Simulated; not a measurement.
# Band-structure calculation, with input and output: Lu2SiF2

- system: Lu2SiF2 (P-3m1, 5 atoms in the cell)
- method: DFT PBE, scalar-relativistic, plane waves, PAW, no spin polarisation

The structure was made by a generator, so it may or may not be a known phase. Figures and captions count atoms from 1; the log counts them from 0 in places.

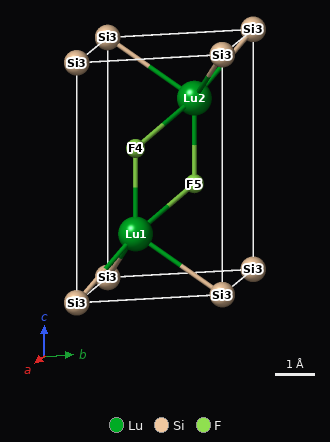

**Figure 1.** The structure as given in the input (ball-and-stick view of the cell of the calculation, seen slightly off an axis; atoms are numbered from 1 in the order of the input). An atom can appear more than once, as a periodic image.

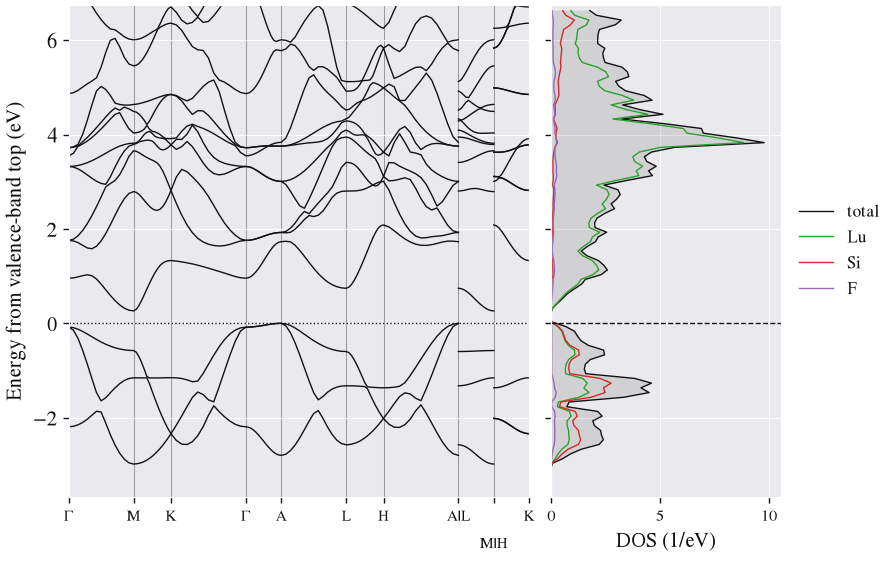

**Figure 2.** Band structure along Γ–M–K–Γ–A–L–H–A|L–M|H–K and density of states (projected on Löwdin-orthogonalised atomic shells), with energies from the valence-band top. There is a gap of 0.26 eV on this path, indirect, from A to M.

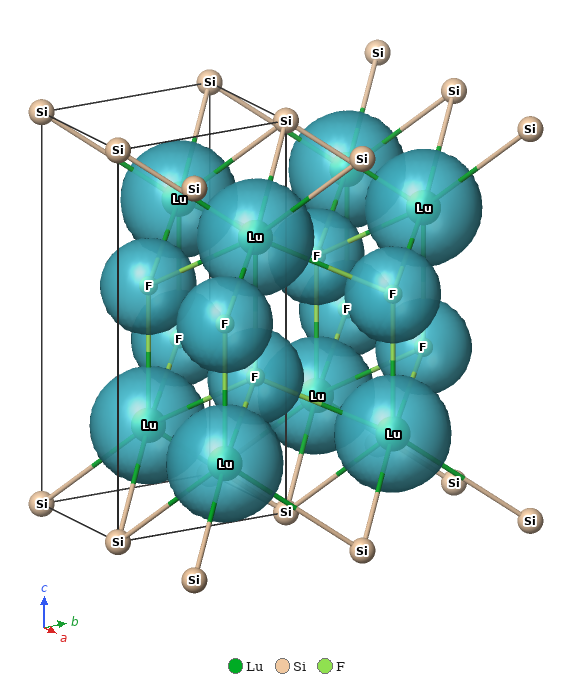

**Figure 3.** Isosurface of the valence charge density (pseudo) at 0.8 e/Å³ (cyan), seen slightly off an axis. Sticks mark near contacts. The outline is the cell set on symmetry axes. At this value the density breaks into separate islands; it holds about 80 % of the electrons treated as valence. It is pinched off along the Lu–F (2.28 Å), Lu–Si (2.79 Å) and Lu–F (2.55 Å) contacts. On the grid the lowest density along these lines, outside the cores, is 0.35 e/Å³ (Lu–F, 2.28 Å), 0.29 e/Å³ (Lu–Si, 2.79 Å) and 0.19 e/Å³ (Lu–F, 2.55 Å). Core electrons are frozen (PAW), so the fields are smoothed inside the atomic spheres.

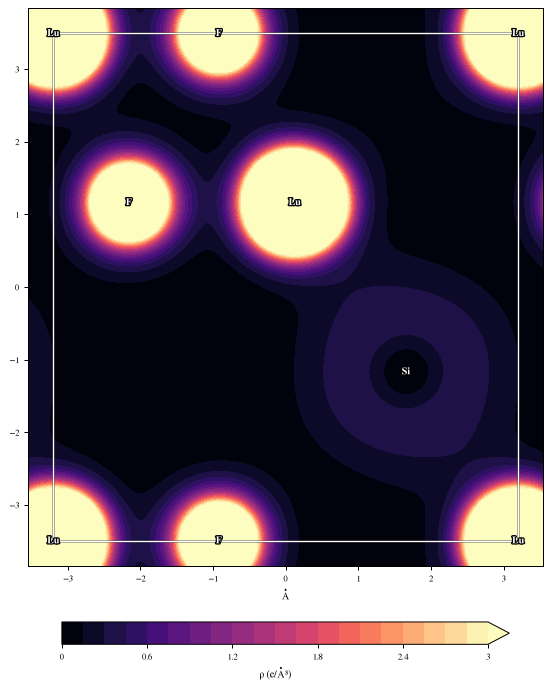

**Figure 4.** Valence charge density (pseudo) on the (110) plane of the conventional cell. Lu–F (2.28 Å): ρ at the midpoint is about 0.37 e/Å³. Lu–Si (2.79 Å): ρ at the midpoint is about 0.29 e/Å³. Lu–F (2.55 Å): the density is about 0.19 e/Å³ at the midpoint. Away from the nuclei the density in this plane falls to 0.01 e/Å³ at its lowest.

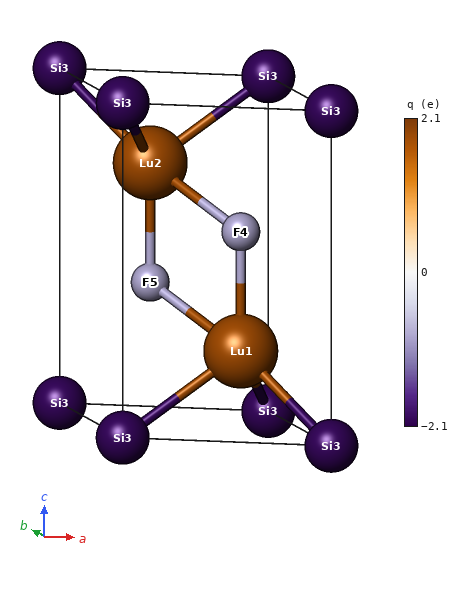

**Figure 5.** Bader charges, as the colour of each atom (ball-and-stick view of the cell of the calculation, seen slightly off an axis; atoms are numbered from 1 in the order of the input). By element: Lu +1.84, Si −1.98 and F −0.85 e.

The input and output of the run follow.

Input file:
```yaml
crystal:
  lattice:
    - [4.0317169238, 0.0, 0.0]
    - [-2.0158584619, 3.4915692769, 0.0]
    - [0.0, 0.0, 6.3978381457]
  atoms:
    - { symbol: Lu, position: [0.6666666667, 0.3333333333, 0.2403321849] }
    - { symbol: Lu, position: [0.3333333333, 0.6666666667, 0.7596678151] }
    - { symbol: Si, position: [0.0, 0.0, 0.0] }
    - { symbol: F, position: [0.6666666667, 0.3333333333, 0.5967795888] }
    - { symbol: F, position: [0.3333333333, 0.6666666667, 0.4032204112] }
basis:
  ecutwfc: 420
kpoints:
  mp_grid: { grid: [12, 12, 6] }
  band_path:
    path:
      - [[0.0, 0.0, 0.0], [0.5, 0.0, 0.0], [0.33333333, 0.33333333, 0.0], [0.0, 0.0, 0.0], [0.0, 0.0, 0.5], [0.5, 0.0, 0.5], [0.33333333, 0.33333333, 0.5], [0.0, 0.0, 0.5]]
      - [[0.5, 0.0, 0.5], [0.5, 0.0, 0.0]]
      - [[0.33333333, 0.33333333, 0.5], [0.33333333, 0.33333333, 0.0]]
    npoints: 14
hamiltonian:
  xc: pbe
scf:
  occupations: { method: gaussian, width: 0.01 }
  n_extra_bands: 12
output:
  forces: true
  stress: true
  eigenvalues: true
  populations: true
  dos: { projected: true, de: 0.02, nscf_kmesh: { grid: [15, 15, 8] } }
  bader: true
  write_density: true
  write_potential: true
  elf: true
  volumetric_format: npy
```

Command:
```bash
dft run input.yaml --threads 1 --pin off --max-ram 2560MiB --backend cpu --events-out ev --progress --plain --runs-dir out
```

What the program printed:
```
Lu: projections on atomic orbitals take those of the free atom [Kr 4d10] 4f14 5s2 5p6 5d1 6s2, of charge +0.00 (hamiltonian.pseudopotentials.projection_atoms); the dataset's partial waves leave at most 5.1e-5 of an orbital's norm unspanned inside its sphere
scf.n_extra_bands = 12 over 34 filled bands (N_el = 68.0): the run solves 46 bands
Engine: dft, x86_64-unknown-linux-gnu
Pseudopotentials: kind: paw
Pseudopotential: Lu, paw, valence charge 25, recommended cutoff 420 eV (normal), Lu.paw
Pseudopotential: Si, paw, valence charge 4, recommended cutoff 420 eV (normal), Si.paw
Pseudopotential: F, paw, valence charge 7, recommended cutoff 420 eV (normal), F.paw
Functional definition: PBE
  parameter kappa = 0.804
  parameter beta = 0.06672455060314922
  exchange = pbe_x(kappa = kappa, mu = beta*pi^2/3)
  correlation = pbe_c(beta = beta)
Crystal: 5 atoms, lattice volume = 90.062 Å³
Basis set: ecut = 420 eV, 1785 PW (Γ), exchange–correlation on 54×54×90 points (8 copies of the dense FFT grid, shifted against one another)
Bands: 46, of which v1, the nominal top of the filled ones, is band 34 counted from 1 (33 counted from 0)
Symmetry: 12 space group operations
Space group: P-3m1 (ITA 164), of the structure as read, at distance tolerance 4.5e-5 Å
k-points: 100 of 864
Non-local potential: Lu, projectors of the file, l = 0: 3, l = 1: 2, l = 2: 2, l = 3: 3
Non-local potential: Si, projectors of the file, l = 0: 2, l = 1: 2, l = 2: 2
Non-local potential: F, projectors of the file, l = 0: 2, l = 1: 2, l = 2: 1
PAW form: soft (Blöchl's): semilocal exchange-correlation on the pseudo side does not see the compensation charge
PAW one-centre angular grid: Lu, 590 points (default); XC on 64 Gauss nodes
PAW one-centre angular grid: Si, 110 points (default); XC on 64 Gauss nodes
PAW one-centre angular grid: F, 110 points (default); XC on 64 Gauss nodes
Initial density: superposition of atomic densities (neutral atoms: chi_scale 0, normalization atom), corrected by the library's trained network
Initial wavefunctions: pseudopotential atomic-orbital guess
Functional: x = pbe(κ = 0.804, μ = 0.2195149727645171), c = pbe(β = 0.06672455060314922)
SCF iter   1: F=—  HF=-31723.267275 eV  |F-HF|=—  |Δ(HF+E_count)|=         —  Δρ=4.65e-3  dr2=7.03e-2  ethr=1.77e-3  ⟨swp⟩=6.0  Hψ=21998  notcnv=0  defer=3
preconditioner: auto → Resta (q_TF=auto, 2.603 Å⁻¹)  ε∞=5.3  [insulator: Δε(μ)=0.347 eV  Ē_g=15.034 eV  σ=0.010 eV  W_gap=1.00  n_scr=22 (ndim 8)  ℏωp=31.3 eV  f_vac=0.058  D(μ)=0.00/eV (n_scr^D=0)  ε∞_Penn≈5.3]
SCF iter   2: F=—  HF=-31723.251311 eV  |F-HF|=—  |Δ(HF+E_count)|=   1.60e-2  Δρ=2.54e-3  dr2=1.87e-2  ethr=1.03e-4  ⟨swp⟩=3.4  Hψ=10485  notcnv=0  defer=380
SCF iter   3: F=—  HF=-31723.248441 eV  |F-HF|=—  |Δ(HF+E_count)|=   2.87e-3  Δρ=1.21e-3  dr2=2.03e-3  ethr=2.74e-5  ⟨swp⟩=4.0  Hψ=8804  notcnv=0  defer=380
SCF iter   4: F=—  HF=-31723.247707 eV  |F-HF|=—  |Δ(HF+E_count)|=   7.34e-4  Δρ=7.88e-4  dr2=8.08e-4  ethr=2.99e-6  ⟨swp⟩=3.4  Hψ=10726  notcnv=0  defer=380
SCF iter   5: F=—  HF=-31723.247438 eV  |F-HF|=—  |Δ(HF+E_count)|=   2.69e-4  Δρ=3.89e-4  dr2=2.00e-4  ethr=1.19e-6  ⟨swp⟩=2.6  Hψ=9804  notcnv=0  defer=381
SCF iter   6: F=—  HF=-31723.247476 eV  |F-HF|=—  |Δ(HF+E_count)|=   3.76e-5  Δρ=1.88e-4  dr2=5.11e-5  ethr=2.94e-7  ⟨swp⟩=2.0  Hψ=7986  notcnv=0  defer=381
SCF iter   7: F=—  HF=-31723.247351 eV  |F-HF|=—  |Δ(HF+E_count)|=   1.25e-4  Δρ=7.99e-5  dr2=6.67e-6  ethr=7.51e-8  ⟨swp⟩=2.0  Hψ=8045  notcnv=0  defer=381
SCF iter   8: F=—  HF=-31723.247355 eV  |F-HF|=—  |Δ(HF+E_count)|=   4.89e-6  Δρ=1.99e-5  dr2=4.52e-7  ethr=9.80e-9  ⟨swp⟩=2.0  Hψ=7494  notcnv=0  defer=381
SCF iter   9: F=-31723.247356 eV  HF=-31723.247356 eV  |F-HF|=1.16e-8  |Δ(HF+E_count)|=   9.30e-7  Δρ=5.14e-6  dr2=3.16e-8  ethr=1.47e-10  ⟨swp⟩=20.7  Hψ=58971  notcnv=0
SCF 1 converged in 9 iterations: F = -31723.247356 eV  dr2 = 3.16e-8
  greatest PAW one-centre occupation: 0.998 electrons in one spin orbital (limit 2), on the Lu atom at site 1 (counted from 0), in its partial waves of l = 0
NSCF: frozen V_eff on 129 k-points
NSCF: frozen V_eff on 192 k-points
SCF converged after 9 iterations
Free energy (F): -31723.247356 eV
Harris-Foulkes:  -31723.247356 eV  (|F-HF|=1.16e-8)
Internal energy: -31723.247356 eV  (E = F + TS)
E sigma→0 (E₀):  -31723.247356 eV
Fermi energy:    11.873858 eV
--- Per-component energies (eV) ---
  E_band       = -110.618184
  E_kinetic    = 1287.834009
  E_local      = -15496.364819  (includes V_loc(G=0)·N_el)
  E_nonlocal   = 1326.715937
  E_hartree    = 6483.147242
  E_xc         = -651.919750
  E_vxc        = -768.787955  (∫ρ·V_xc dr)
  E_paw        = -15661.130777  (= ΣΔE_a)
  E_vpaw       = 573.686533  (= ΣTr[D̂ρ^β])
  E_aug_tail   = 0.004176  (compensation charges beyond the density's cutoff)
  E_ewald      = -9011.533374
  E_smearing   = -0.000000  (= −TS)
  E_closure    = -0.000000  (closes the sum)
  Σ components = -31723.247356   (vs F -31723.247356, Δ=0.00e0)
--- Forces (eV/Å), atoms counted from 1 ---
  atom   1  Lu    -0.00000000    -0.00000000     0.00088847
  atom   2  Lu     0.00000000     0.00000000    -0.00088847
  atom   3  Si     0.00000000     0.00000000     0.00000000
  atom   4  F      0.00000000     0.00000000     0.00010845
  atom   5  F      0.00000000    -0.00000000    -0.00010845
  max |Σ_I F_I| component: 1.08e-19 eV/Å
--- Stress (GPa, compression-positive) ---
        0.009479       0.000000      -0.000000
        0.000000       0.009479       0.000000
       -0.000000       0.000000       0.011247
  P = ⅓ Tr σ = 0.0101 GPa (0.101 kbar)
--- Band table (eV; the first three rows and the last of 100) ---
  k-point 0: bands = ["-44.8545", "-44.8494", "-15.9700", "-15.5253", "-15.5253", "-15.5009", "-15.5009", "-15.4997", "-13.3240", "-13.1930", "3.6652", "4.3406", "4.3406", "4.5271", "4.6003", "5.2697", "5.2697", "6.4110", "6.4357", "6.4471", "6.4471", "6.4491", "6.4491", "6.4563", "6.4580", "6.5097", "6.5114", "6.5114", "6.5250", "6.5250", "6.5934", "9.5474", "11.6608", "11.6608", "12.6985", "13.5008", "13.5008", "15.0683", "15.0683", "15.2951", "15.4657", "15.4657", "16.6141", "19.1104", "19.5464", "19.5464"]
  k-point 1: bands = ["-44.8542", "-44.8497", "-15.9570", "-15.5237", "-15.5237", "-15.5187", "-15.5025", "-15.5025", "-13.3162", "-13.1927", "3.5278", "4.3261", "4.3374", "4.3374", "4.9972", "5.2723", "5.2723", "6.4105", "6.4387", "6.4455", "6.4455", "6.4564", "6.4575", "6.4575", "6.4579", "6.5017", "6.5017", "6.5122", "6.5265", "6.5265", "6.5855", "9.3943", "11.6794", "11.6794", "12.8799", "13.5451", "13.5451", "14.9711", "14.9711", "15.3686", "15.4898", "15.4898", "16.8258", "18.6510", "19.5972", "19.5972"]
  k-point 2: bands = ["-44.8533", "-44.8506", "-15.9275", "-15.5603", "-15.5193", "-15.5193", "-15.5070", "-15.5070", "-13.3007", "-13.1921", "3.3098", "4.2454", "4.3310", "4.3310", "5.2776", "5.2776", "5.4280", "6.4094", "6.4497", "6.4497", "6.4530", "6.4566", "6.4577", "6.4701", "6.4701", "6.4862", "6.4862", "6.5146", "6.5222", "6.5222", "6.5649", "9.0939", "11.7201", "11.7201", "13.2613", "13.6298", "13.6298", "14.8156", "14.8156", "15.5036", "15.5036", "15.5145", "17.3387", "17.9146", "19.7073", "19.7073"]
  k-point 99: bands = ["-44.8495", "-44.8495", "-15.8399", "-15.8399", "-15.5823", "-15.5699", "-15.5132", "-15.5132", "-13.1642", "-13.1642", "3.9090", "4.1359", "4.1359", "5.1642", "5.1642", "5.1833", "5.7562", "6.4257", "6.4257", "6.4471", "6.4471", "6.4485", "6.4569", "6.4569", "6.4723", "6.4890", "6.4890", "6.5008", "6.5170", "6.5795", "6.5795", "9.7254", "9.7254", "10.3745", "13.8282", "14.7533", "14.8567", "14.8567", "15.3715", "15.3715", "16.7344", "16.7344", "17.5796", "17.5796", "18.0000", "18.5350"]
--- Löwdin populations: 5 sites ---
  site symbol       q [e]
     0     Lu     24.1372
     1     Lu     24.1372
     2     Si      4.7452
     3      F      7.4360
     4      F      7.4360
  spilling = 0.001594 (of n_electrons = 68.000000)
--- Bader charges: 5 sites ---
  site symbol  charge [e]  shift [e]
     0     Lu      1.8441     0.0001
     1     Lu      1.8441     0.0001
     2     Si     -1.9817     0.0001
     3      F     -0.8533     0.0001
     4      F     -0.8533     0.0001
  estimated error of the sums over rays = 4.5e-4 e
```

File bader_charges.tsv:
```
# site	symbol	x_ang	y_ang	z_ang	partial_charge_e	electrons	volume_ang3	relative_density_drop	shared_charge_e	partial_wave_shift_e
# quadrature_error_electrons = 4.5e-4
0	Lu	2.0159	1.1639	1.5376	1.84410	69.15590	15.12	-	1.84410	0.00006
1	Lu	0.0000	2.3277	4.8602	1.84412	69.15588	15.12	-	1.84412	0.00006
2	Si	0.0000	0.0000	0.0000	-1.98168	15.98168	31.97	-	-1.98168	0.00006
3	F	2.0159	1.1639	3.8181	-0.85327	9.85327	13.93	-	-0.85327	0.00009
4	F	0.0000	2.3277	2.5797	-0.85327	9.85327	13.93	-	-0.85327	0.00009
```

Results in brief:

| quantity | value |
| --- | --- |
| outcome | converged |
| space group (tolerance 0.01 Å) | P-3m1 (164) |
| electrons treated | 68 |
| free energy | −31723.2474 eV |
| Fermi energy | 11.874 eV |
| gap on the k-point mesh | 0.26 eV |
| gap on the band path | 0.26 eV |
| pressure | 0.01 GPa |
| largest force (length of the vector) | 0.001 eV/Å |
| hardware | 1 thread of AMD EPYC (Zen 3), 189 GiB of memory available, shared host |
| wall time | 4 min |
| peak memory | 0.75 GiB |
